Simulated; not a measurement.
# MgO (Periclase, Fm-3m) under uniaxial strain along [110]

Aim: how do the optical modes of MgO (Periclase, Fm-3m) shift and split under this strain?

Method: DFT LDA, scalar-relativistic, plane waves, PAW; PAW set soft_1.

The database entry behind the starting cell differs from later determinations by our own check (about 0.1 % long), so it need not match the best structure at ambient conditions.

## Step 1: The structure

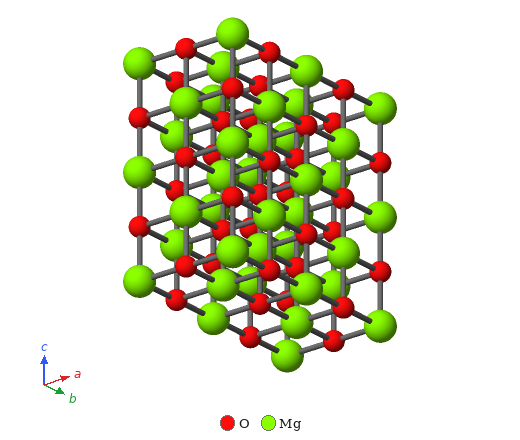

The cell as given, from a free direction (oxygen red, magnesium green). 1×2×2 cells are drawn. This picture shows the conventional cell, with its axes. Some periodic images of atoms are drawn too.

Structure file:

```cif
data_structure
_symmetry_space_group_name_H-M 'P 1'
_symmetry_Int_Tables_number 1
_cell_length_a 2.9819
_cell_length_b 2.9819
_cell_length_c 2.9819
_cell_angle_alpha 60.000
_cell_angle_beta 60.000
_cell_angle_gamma 60.000
_cell_volume 18.75
loop_
_atom_site_label
_atom_site_type_symbol
_atom_site_fract_x
_atom_site_fract_y
_atom_site_fract_z
_atom_site_occupancy
O1 O 0.50000 0.50000 0.50000 1
Mg2 Mg 0.00000 0.00000 0.00000 1
```

## Step 2: Bringing the structure to rest

The cell and atoms are relaxed, since residual forces and stress would shift the frequencies.

input.yaml reads:

```yaml
crystal:
  lattice:
    - [0.0, 2.1085, 2.1085]
    - [2.1085, 0.0, 2.1085]
    - [2.1085, 2.1085, 0.0]
  atoms:
    - { symbol: O, position: [0.5, 0.5, 0.5] }
    - { symbol: Mg, position: [0.0, 0.0, 0.0] }
kpoints:
  mp_grid: { grid: [10, 10, 10] }
hamiltonian:
  xc: lda
  pseudopotentials: { kind: paw, paw: { folder: soft_1 }, xc_functional: pbe }
scf:
  occupations: { method: gaussian, width: 0.02 }
output:
  forces: true
  stress: true
  eigenvalues: true
  write_density: true
  write_potential: true
  elf: true
  volumetric_format: npy
relax:
  adjacent_minimum: "off"
  f_tol: 0.005
  max_steps: 80
  cell: { stress_tol: 0.05 }
```

Started as:

```
$ dft run input.yaml --threads 4 --pin off --max-ram 10240MiB --backend cpu --events-out ev --progress --plain --runs-dir out
```

Numbers of over 12 decimals in the logs are rounded to 6 here.

The program printed:

```text
Engine: dft, aarch64-unknown-linux-gnu
Pseudopotentials: kind: paw
Pseudopotential: O, paw, valence charge 6, recommended cutoff 420 eV (normal), soft_1/O.paw
Pseudopotential: Mg, paw, valence charge 10, recommended cutoff 420 eV (normal), soft_1/Mg.paw
Functional definition: SPW92
  exchange = slater_x
  correlation = pw_c
Crystal: 2 atoms, lattice volume = 18.748 Å³
Basis set: ecut = 420 eV, 339 PW (Γ)
Bands: 12, of which v1, the nominal top of the filled ones, is band 8 counted from 1 (7 counted from 0)
Symmetry: 48 space group operations
Space group: Fm-3m (ITA 225), of the structure as read, at distance tolerance 2.7e-5 Å
k-points: 47 of 1000
Non-local potential: O, projectors of the file, l = 0: 2, l = 1: 2, l = 2: 1
Non-local potential: Mg, projectors of the file, l = 0: 3, l = 1: 2, l = 2: 1
PAW form: soft (Blöchl's): semilocal exchange-correlation on the pseudo side does not see the compensation charge
PAW frozen core: O, regenerated for the run's functional, and the local potential with it (the file was generated under x = pbe(κ = 0.804, μ = 0.219515), c = pbe(β = 0.066725))
PAW frozen core: Mg, regenerated for the run's functional, and the local potential with it (the file was generated under x = pbe(κ = 0.804, μ = 0.219515), c = pbe(β = 0.066725))
PAW one-centre angular grid: O, 110 points (default); XC on 64 Gauss nodes
PAW one-centre angular grid: Mg, 110 points (default); XC on 64 Gauss nodes
Initial density: superposition of atomic densities (chi_scale 0.1, normalization cell, long waves kept (reshape's long-wave potential 0.00 eV rms))
Initial wavefunctions: pseudopotential atomic-orbital guess
Functional: x = slater, c = lda
SCF iter   1: F=—  HF=-2460.095724 eV  |F-HF|=—  |Δ(HF+E_count)|=         —  Δρ=6.83e-2  dr2=4.50e-1  ethr=3.10e-3  ⟨swp⟩=6.0  Hψ=3452  notcnv=0
preconditioner: auto → none  [insulator: Δε(μ)=4.373 eV  Ē_g=18.047 eV  σ=0.020 eV  W_gap=1.00  n_scr=8 (ndim 8)  ℏωp=24.3 eV  f_vac=0.000  D(μ)=0.00/eV (n_scr^D=0)  ε∞_Penn≈2.8]
SCF iter   2: F=—  HF=-2460.027240 eV  |F-HF|=—  |Δ(HF+E_count)|=   6.85e-2  Δρ=2.59e-2  dr2=7.32e-2  ethr=2.81e-3  ⟨swp⟩=2.1  Hψ=1149  notcnv=0
SCF iter   3: F=—  HF=-2460.045714 eV  |F-HF|=—  |Δ(HF+E_count)|=   1.85e-2  Δρ=4.15e-3  dr2=2.09e-3  ethr=4.58e-4  ⟨swp⟩=2.6  Hψ=1007  notcnv=0
SCF iter   4: F=—  HF=-2460.047074 eV  |F-HF|=—  |Δ(HF+E_count)|=   1.36e-3  Δρ=2.75e-4  dr2=9.85e-6  ethr=1.31e-5  ⟨swp⟩=2.0  Hψ=1128  notcnv=0
SCF iter   5: F=—  HF=-2460.047073 eV  |F-HF|=—  |Δ(HF+E_count)|=   7.10e-7  Δρ=1.18e-4  dr2=1.15e-6  ethr=6.16e-8  ⟨swp⟩=2.0  Hψ=938  notcnv=0
SCF iter   6: F=-2460.047072 eV  HF=-2460.047072 eV  |F-HF|=1.91e-8  |Δ(HF+E_count)|=   7.16e-7  Δρ=1.20e-5  dr2=8.12e-9  ethr=6.25e-10  ⟨swp⟩=5.9  Hψ=3329  notcnv=0
SCF 1 converged in 6 iterations: F = -2460.047072 eV  dr2 = 8.12e-9
  greatest PAW one-centre occupation: 1.000 electrons in one spin orbital (limit 2), on the Mg atom at site 1 (counted from 0), in its partial waves of l = 1
relax step   1: F+E_penalty+E_count = -2460.04707235 eV  Δ(F+E_penalty+E_count) = +0.000e0 eV  max|allowed force component| = 1.133e-29 eV/Å  Δτ_max = 0.0000 Å  P = -6.397 GPa  Ω = 18.748 Å³  (6 SCF iters, dr2 threshold 1.00e-7 eV, accepted)
Crystal: 2 atoms, lattice volume = 18.430 Å³
Initial density: handed on by an earlier stage of this run
Initial wavefunctions: those handed on with the density
iter 1 solved again at ethr=3.14e-6 eV; its pass at ethr=3.10e-3 eV (dr2=5.02e-4 eV) is discarded
SCF iter   1: F=—  HF=-2460.058360 eV  |F-HF|=—  |Δ(HF+E_count)|=         —  Δρ=1.94e-3  dr2=4.92e-4  ethr=3.14e-6  ⟨swp⟩=2.1  Hψ=4044  notcnv=0
preconditioner: auto → none  [insulator: Δε(μ)=4.807 eV  Ē_g=18.397 eV  σ=0.020 eV  W_gap=1.00  n_scr=8 (ndim 8)  ℏωp=24.5 eV  f_vac=0.000  D(μ)=0.00/eV (n_scr^D=0)  ε∞_Penn≈2.8]
SCF iter   2: F=—  HF=-2460.058227 eV  |F-HF|=—  |Δ(HF+E_count)|=   1.33e-4  Δρ=6.11e-4  dr2=4.95e-5  ethr=3.07e-6  ⟨swp⟩=2.4  Hψ=734  notcnv=0
SCF iter   3: F=—  HF=-2460.058216 eV  |F-HF|=—  |Δ(HF+E_count)|=   1.16e-5  Δρ=1.02e-4  dr2=9.95e-7  ethr=3.09e-7  ⟨swp⟩=2.1  Hψ=685  notcnv=0
iter 4 did not close the SCF: its close was put off for the readings that it lacked (scf_convergence_deferred on its scf_iter line)
SCF iter   4: F=-2460.058215 eV  HF=-2460.058215 eV  |F-HF|=1.96e-8  |Δ(HF+E_count)|=   4.45e-8  Δρ=1.24e-5  dr2=1.76e-8  ethr=6.22e-9  ⟨swp⟩=2.1  Hψ=927  notcnv=0
iter 5 did not close the SCF: its close was put off for the readings that it lacked (scf_convergence_deferred on its scf_iter line)
SCF iter   5: F=-2460.058215 eV  HF=-2460.058215 eV  |F-HF|=2.23e-10  |Δ(HF+E_count)|=   9.03e-9  Δρ=1.94e-6  dr2=5.08e-10  ethr=1.10e-10  ⟨swp⟩=2.3  Hψ=935  notcnv=0
SCF iter   6: F=-2460.058215 eV  HF=-2460.058215 eV  |F-HF|=2.46e-11  |Δ(HF+E_count)|=  5.68e-11  Δρ=4.70e-7  dr2=1.28e-11  ethr=3.17e-12  ⟨swp⟩=4.3  Hψ=2786  notcnv=0
SCF 2 converged in 6 iterations: F = -2460.058215 eV  dr2 = 1.28e-11
relax step   2: F+E_penalty+E_count = -2460.05821546 eV  Δ(F+E_penalty+E_count) = -1.114e-2 eV  max|allowed force component| = 7.059e-30 eV/Å  Δτ_max = 0.0000 Å  P = -3.723 GPa  Ω = 18.430 Å³  energy of the carried Pulay correction = +1.066e-3 eV  (6 SCF iters, dr2 threshold 2.00e-7 eV, accepted)
Crystal: 2 atoms, lattice volume = 18.005 Å³
iter 1 solved again at ethr=5.83e-6 eV; its pass at ethr=3.10e-3 eV (dr2=9.32e-4 eV) is discarded
SCF iter   1: F=—  HF=-2460.064715 eV  |F-HF|=—  |Δ(HF+E_count)|=         —  Δρ=2.76e-3  dr2=9.83e-4  ethr=5.83e-6  ⟨swp⟩=1.0  Hψ=4141  notcnv=0
preconditioner: auto → none  [insulator: Δε(μ)=5.047 eV  Ē_g=18.672 eV  σ=0.020 eV  W_gap=1.00  n_scr=8 (ndim 8)  ℏωp=24.8 eV  f_vac=0.000  D(μ)=0.00/eV (n_scr^D=0)  ε∞_Penn≈2.8]
SCF iter   2: F=—  HF=-2460.064438 eV  |F-HF|=—  |Δ(HF+E_count)|=   2.77e-4  Δρ=8.50e-4  dr2=9.59e-5  ethr=5.83e-6  ⟨swp⟩=2.4  Hψ=819  notcnv=0
SCF iter   3: F=—  HF=-2460.064415 eV  |F-HF|=—  |Δ(HF+E_count)|=   2.32e-5  Δρ=1.49e-4  dr2=1.96e-6  ethr=6.00e-7  ⟨swp⟩=2.1  Hψ=699  notcnv=0
iter 4 did not close the SCF: its close was put off for the readings that it lacked (scf_convergence_deferred on its scf_iter line)
SCF iter   4: F=-2460.064415 eV  HF=-2460.064415 eV  |F-HF|=1.25e-8  |Δ(HF+E_count)|=   1.47e-7  Δρ=9.54e-6  dr2=1.23e-8  ethr=1.22e-8  ⟨swp⟩=1.4  Hψ=637  notcnv=0
iter 5 did not close the SCF: its close was put off for the readings that it lacked (scf_convergence_deferred on its scf_iter line)
SCF iter   5: F=-2460.064415 eV  HF=-2460.064415 eV  |F-HF|=6.41e-11  |Δ(HF+E_count)|=   2.66e-9  Δρ=2.50e-6  dr2=4.46e-10  ethr=7.69e-11  ⟨swp⟩=2.0  Hψ=931  notcnv=0
SCF iter   6: F=-2460.064415 eV  HF=-2460.064415 eV  |F-HF|=4.55e-13  |Δ(HF+E_count)|=  9.41e-11  Δρ=3.27e-7  dr2=7.50e-12  ethr=2.79e-12  ⟨swp⟩=4.9  Hψ=2574  notcnv=0
SCF 3 converged in 6 iterations: F = -2460.064415 eV  dr2 = 7.50e-12
relax step   3: F+E_penalty+E_count = -2460.06441515 eV  Δ(F+E_penalty+E_count) = -6.200e-3 eV  max|allowed force component| = 3.438e-29 eV/Å  Δτ_max = 0.0000 Å  P = +0.220 GPa  Ω = 18.005 Å³  energy of the carried Pulay correction = +2.521e-3 eV  (6 SCF iters, dr2 threshold 2.00e-7 eV, accepted)
[...]
relax step   4: F+E_penalty+E_count = -2460.06435029 eV  Δ(F+E_penalty+E_count) = +6.486e-5 eV  max|allowed force component| = 5.091e-30 eV/Å  Δτ_max = 0.0000 Å  P = -0.007 GPa  Ω = 18.028 Å³  energy of the carried Pulay correction = +2.440e-3 eV  (6 SCF iters, dr2 threshold 1.21e-7 eV, accepted)
[...]
relax step   5: F+E_penalty+E_count = -2460.06240339 eV  Δ(F+E_penalty+E_count) = +1.947e-3 eV  max|allowed force component| = 5.033e-30 eV/Å  Δτ_max = 0.0000 Å  P = -0.213 GPa  Ω = 18.028 Å³  stress off target by 2.13e-1 GPa  SCF on the basis re-selected at this cell (its energy is not comparable with the rows above)  (6 SCF iters)
[...]
relax step   6: F+E_penalty+E_count = -2460.06249132 eV  Δ(F+E_penalty+E_count) = -8.792e-5 eV  max|allowed force component| = 2.238e-29 eV/Å  Δτ_max = 0.0000 Å  P = -0.001 GPa  Ω = 18.006 Å³  energy of the carried Pulay correction = +7.328e-5 eV  (6 SCF iters, dr2 threshold 1.14e-7 eV, accepted)
iter 1 solved again at ethr=1.17e-7 eV; its pass at ethr=3.10e-3 eV (dr2=1.87e-5 eV) is discarded
SCF iter   1: F=—  HF=-2460.062277 eV  |F-HF|=—  |Δ(HF+E_count)|=         —  Δρ=3.00e-5  dr2=2.32e-8  ethr=1.17e-7  ⟨swp⟩=3.2  Hψ=5129  notcnv=0
preconditioner: auto → none  [insulator: Δε(μ)=5.029 eV  Ē_g=18.656 eV  σ=0.020 eV  W_gap=1.00  n_scr=8 (ndim 8)  ℏωp=24.8 eV  f_vac=0.000  D(μ)=0.00/eV (n_scr^D=0)  ε∞_Penn≈2.8]
SCF iter   2: F=—  HF=-2460.062277 eV  |F-HF|=—  |Δ(HF+E_count)|=   5.63e-7  Δρ=1.34e-5  dr2=3.89e-9  ethr=1.45e-10  ⟨swp⟩=2.1  Hψ=848  notcnv=0
SCF iter   3: F=—  HF=-2460.062277 eV  |F-HF|=—  |Δ(HF+E_count)|=   1.21e-9  Δρ=2.12e-6  dr2=9.38e-11  ethr=2.43e-11  ⟨swp⟩=1.1  Hψ=577  notcnv=0
iter 4 did not close the SCF: its close was put off for the readings that it lacked (scf_convergence_deferred on its scf_iter line)
SCF iter   4: F=-2460.062277 eV  HF=-2460.062277 eV  |F-HF|=0.00e0  |Δ(HF+E_count)|=  4.41e-11  Δρ=1.01e-7  dr2=7.25e-13  ethr=1.00e-12  ⟨swp⟩=1.7  Hψ=660  notcnv=0
iter 5 did not close the SCF: its close was put off for the readings that it lacked (scf_convergence_deferred on its scf_iter line)
SCF iter   5: F=-2460.062277 eV  HF=-2460.062277 eV  |F-HF|=0.00e0  |Δ(HF+E_count)|=  1.36e-12  Δρ=1.29e-8  dr2=1.41e-14  ethr=1.00e-12  ⟨swp⟩=1.0  Hψ=564  notcnv=0
iter 6 did not close the SCF: its close was put off for the readings that it lacked (scf_convergence_deferred on its scf_iter line)
SCF iter   6: F=-2460.062277 eV  HF=-2460.062277 eV  |F-HF|=4.55e-13  |Δ(HF+E_count)|=  4.55e-13  Δρ=1.30e-9  dr2=1.40e-16  ethr=1.00e-12  ⟨swp⟩=1.0  Hψ=564  notcnv=0
iter 7 did not close the SCF: its close was put off for the readings that it lacked (scf_convergence_deferred on its scf_iter line)
SCF iter   7: F=-2460.062277 eV  HF=-2460.062277 eV  |F-HF|=0.00e0  |Δ(HF+E_count)|=    0.00e0  Δρ=7.51e-10  dr2=4.35e-17  ethr=1.00e-12  ⟨swp⟩=1.0  Hψ=564  notcnv=0
SCF iter   8: F=-2460.062277 eV  HF=-2460.062277 eV  |F-HF|=4.55e-13  |Δ(HF+E_count)|=  4.55e-13  Δρ=4.32e-11  dr2=1.53e-19  ethr=1.00e-12  ⟨swp⟩=2.2  Hψ=1598  notcnv=0
SCF 7 converged in 8 iterations: F = -2460.062277 eV  dr2 = 1.53e-19
relax step   7: F+E_penalty+E_count = -2460.06227658 eV  Δ(F+E_penalty+E_count) = +2.147e-4 eV  max|allowed force component| = 5.358e-30 eV/Å  Δτ_max = 0.0000 Å  P = -0.007 GPa  Ω = 18.006 Å³  stress off target by 7.20e-3 GPa  SCF on the basis re-selected at this cell (its energy is not comparable with the rows above)  (8 SCF iters)
basis re-selected at this cell: Δ(F+E_penalty+E_count) = +2.147e-4 eV, ΔP = -0.006 GPa vs the last step (what re-selecting the basis moved, of the pressure what is left beyond the Pulay correction that the steps carried, after the strain that the cell walked since its last selection, with what the two solves' SCF thresholds leave and, on support functions, any second-order correction that the steps lacked; it is no m [...]
SCF converged after 8 iterations
Free energy (F): -2460.062277 eV
Harris-Foulkes:  -2460.062277 eV  (|F-HF|=4.55e-13)
Internal energy: -2460.062277 eV  (E = F + TS)
E sigma→0 (E₀):  -2460.062277 eV
Fermi energy:    10.659776 eV
--- Per-component energies (eV) ---
  E_band       = -289.090937
  E_kinetic    = 243.463096
  E_local      = -1668.322486  (includes V_loc(G=0)·N_el)
  E_nonlocal   = 249.449615
  E_hartree    = 551.046925
  E_xc         = -99.496515
  E_vxc        = -128.369697  (∫ρ·V_xc dr)
  E_paw        = -431.150851  (= ΣΔE_a)
  E_vpaw       = -87.406146  (= ΣTr[D̂ρ^β])
  E_aug_tail   = 0.000831  (compensation charges beyond the density's cutoff)
  E_ewald      = -1305.300292
  E_core_change = 0.247401  (= ΣΔE_core)
  E_smearing   = -0.000000  (= −TS)
  E_closure    = -0.000000  (closes the sum)
  Σ components = -2460.062277   (vs F -2460.062277, Δ=0.00e0)
--- Forces (eV/Å), atoms counted from 1 ---
  atom   1  O     -0.00000000    -0.00000000    -0.00000000
  atom   2  Mg     0.00000000     0.00000000     0.00000000
  max |Σ_I F_I| component: 1.03e-29 eV/Å
--- Stress (GPa, compression-positive) ---
       -0.007198      -0.000000      -0.000000
       -0.000000      -0.007198      -0.000000
       -0.000000      -0.000000      -0.007198
  P = ⅓ Tr σ = -0.0072 GPa (-0.072 kbar)
--- Band table (eV; the first three rows and the last of 47) ---
  k-point 0: bands = [... 4 lower, -9.0479, 8.1453, 8.1453, 8.1453, 13.1742, 23.8869, 23.8869, 23.8869]
  k-point 1: bands = [... 4 lower, -8.9265, 7.4816, 8.0728, 8.0728, 13.7921, 22.6480, 24.1372, 24.1372]
  k-point 2: bands = [... 4 lower, -8.5919, 6.1105, 7.8887, 7.8887, 14.9617, 21.1649, 24.6572, 24.6572]
  k-point 46: bands = [... 4 lower, -7.2504, 4.6484, 5.4873, 6.3182, 19.1502, 20.1435, 20.4370, 24.3011]
--- Relaxed structure (5 steps of the walk, 5 accepted, 2 SCFs on fresh bases) ---
  F+E_penalty+E_count = -2460.06227658 eV   max|allowed force component| = 5.358e-30 eV/Å   (the final SCF, on the basis selected at the relaxed cell)
  cell:  # Å, volume = 18.0062 Å³
    - [0, 2.080323, 2.080323]
    - [2.080323, 0, 2.080323]
    - [2.080323, 2.080323, 0]
  atoms:
    - { symbol: O, position: [0.5, 0.500000, 0.5] }
    - { symbol: Mg, position: [0, 0, 0] }
```

Elapsed: 1.9 s, on 4 threads of Arm Neoverse V2, shared host; peak memory 0.27 GiB; 5.7 s of CPU time.

Step by step:

| step | energy less that of the first step (eV) | largest force component (eV/Å) | pressure (GPa) | volume (Å³) |
| --- | --- | --- | --- | --- |
| 1 | 0.0000 | 0.0000 | -6.40 | 18.75 |
| 2 | -0.0111 | 0.0000 | -3.72 | 18.43 |
| 3 | -0.0173 | 0.0000 | 0.22 | 18.00 |
| 4 | -0.0173 | 0.0000 | -0.01 | 18.03 |
| 5* | -0.0153 | 0.0000 | -0.21 | 18.03 |
| 6 | -0.0154 | 0.0000 | 0.00 | 18.01 |
| 7* | -0.0152 | 0.0000 | -0.01 | 18.01 |

Relaxation steps marked * repeat the geometry before them on a plane-wave basis chosen anew for their cell, so energy and pressure can jump there.

The run keeps the 48 symmetry operations that it works with, so distortions that break them were not tested.

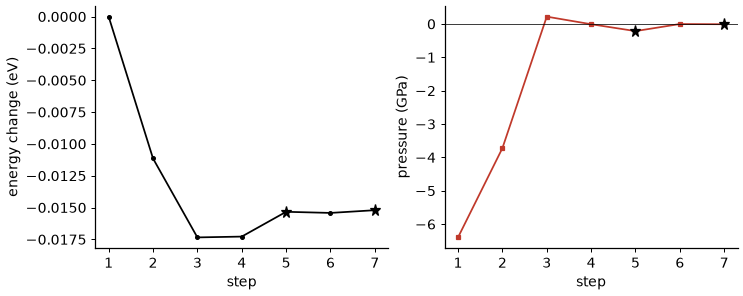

Energy and pressure along the relaxation. Stars mark steps on a basis chosen anew.

| conventional cell, symmetrised | before | after | change |
| --- | --- | --- | --- |
| a (Å) | 4.217 | 4.161 | -1.3 % |
| b (Å) | 4.217 | 4.161 | -1.3 % |
| c (Å) | 4.217 | 4.161 | -1.3 % |
| volume (Å³/atom) | 9.37 | 9.00 | -4.0 % |

The relaxed structure:

```xyz
2
Lattice="0.0000 2.0803 2.0803 2.0803 0.0000 2.0803 2.0803 2.0803 0.0000" Properties=species:S:1:pos:R:3 pbc="T T T"
O     2.0803    2.0803    2.0803
Mg    0.0000    0.0000    0.0000
```

Numbers from this step:

- pressure: -0.007198 GPa
- gap on the k-mesh: 5.029 eV
- volume per atom: 9.003 Å³

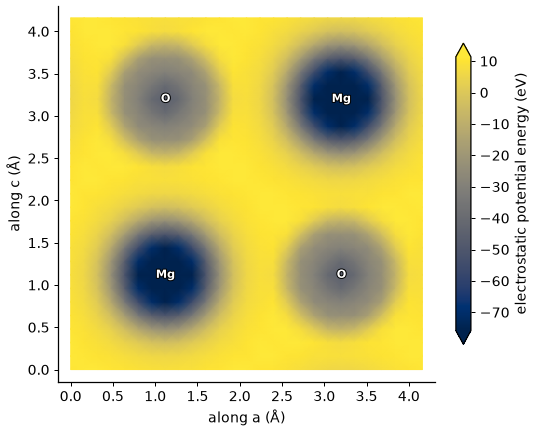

Electrostatic potential energy in the ac plane of the conventional cell at fractional y = 0.000, with atoms of O and Mg within 0.2 Å of it. With pseudopotentials it is smooth inside the atoms' cores, unlike the true potential. The map starts off the cell's origin, so that atoms lie inside it.

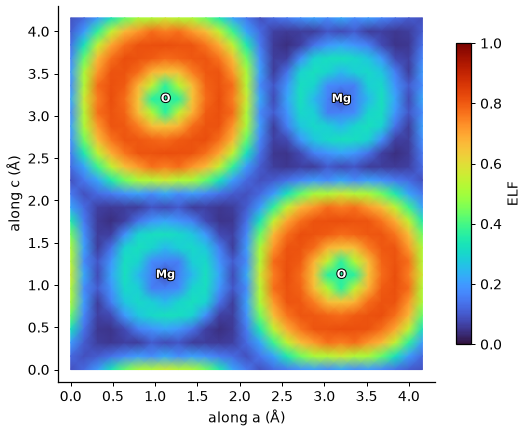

ELF in the ac plane of the conventional cell at fractional y = 0.000, with atoms of O and Mg within 0.2 Å of it. It is the smooth field of the valence electrons, not physical close to the nuclei. The map starts off the cell's origin, so that atoms lie inside it.

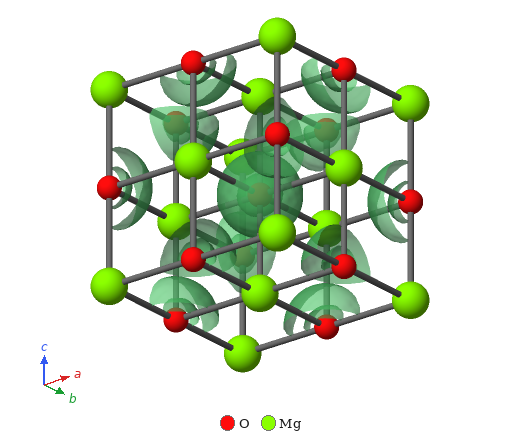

Surface of ELF = 0.74.

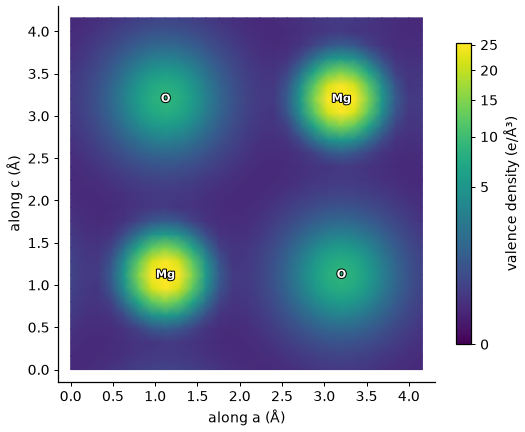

Valence density in the ac plane of the conventional cell at fractional y = 0.000, with atoms of O and Mg within 0.2 Å of it. It is the smooth field of the valence electrons, not physical close to the nuclei. The map starts off the cell's origin, so that atoms lie inside it. The colour scale is stretched toward low values.

In this step the volume went from 9.37 to 9.00 Å³/atom.

## Step 3: Tight relaxation

Phonons need small forces and stress, so the relaxation is finished with tight tolerances on 12×12×12 k points.

input.yaml reads:

```yaml
crystal:
  lattice:
    - [0.0, 2.0803230023, 2.0803230023]
    - [2.0803230023, 0.0, 2.0803230023]
    - [2.0803230023, 2.0803230023, 0.0]
  atoms:
    - { symbol: O, position: [0.5, 0.5, 0.5] }
    - { symbol: Mg, position: [0.0, 0.0, 0.0] }
kpoints:
  mp_grid: { grid: [12, 12, 12] }
hamiltonian:
  xc: lda
  pseudopotentials: { kind: paw, paw: { folder: soft_1 }, xc_functional: pbe }
scf:
  occupations: { method: fixed }
output:
  forces: true
  stress: true
  eigenvalues: true
relax:
  adjacent_minimum: "off"
  f_tol: 0.001
  max_steps: 60
  cell: { stress_tol: 0.01 }
```

The program printed:

```text
[...]
Crystal: 2 atoms, lattice volume = 18.006 Å³
Basis set: ecut = 420 eV, 339 PW (Γ)
Bands: 12, of which v1, the nominal top of the filled ones, is band 8 counted from 1 (7 counted from 0)
Symmetry: 48 space group operations
[...]
k-points: 72 of 1728
[...]
k-point 71: bands = [... 4 lower, -7.2430, 5.0450, 5.0450, 6.2762, 19.8489, 19.8489, 20.4674, 23.8944]
--- Relaxed structure (1 steps of the walk, 1 accepted, 1 SCFs on fresh bases) ---
[...]
cell:  # Å, volume = 18.0062 Å³
    - [0.0, 2.0803230023, 2.0803230023]
    - [2.0803230023, 0.0, 2.0803230023]
    - [2.0803230023, 2.0803230023, 0.0]
  atoms:
    - { symbol: O, position: [0.5, 0.5, 0.5] }
    - { symbol: Mg, position: [0.0, 0.0, 0.0] }
[key lines of the parts left out:]
SCF converged after 5 iterations
Free energy (F): -2460.062319 eV
Fermi energy:    8.145263 eV
P = ⅓ Tr σ = -0.0095 GPa (-0.095 kbar)
```

Wall time 0.71 s (4 threads); peak memory 0.25 GiB; 2.2 s of CPU time.

Little changed from the start: no atom moved by 0.005 Å and no cell edge by 0.1 %.

Numbers from this step:

```yaml
pressure: -0.009545 GPa
```

The forces vanish by symmetry and the pressure is -0.010 GPa, within the tolerances set. The cell now holds 9.00 Å³/atom.

(Continued in part 2 of 3.)

[Logs are printed without paths, hosts, clocks, repeated set-up lines and the standing remarks that a program may print on its own settings, such as how far it seeks lower states.]

[Hosts, paths, dates, database ids (printed as entryN), source tags and the programs' standing remarks are cut or masked in the printed files.]
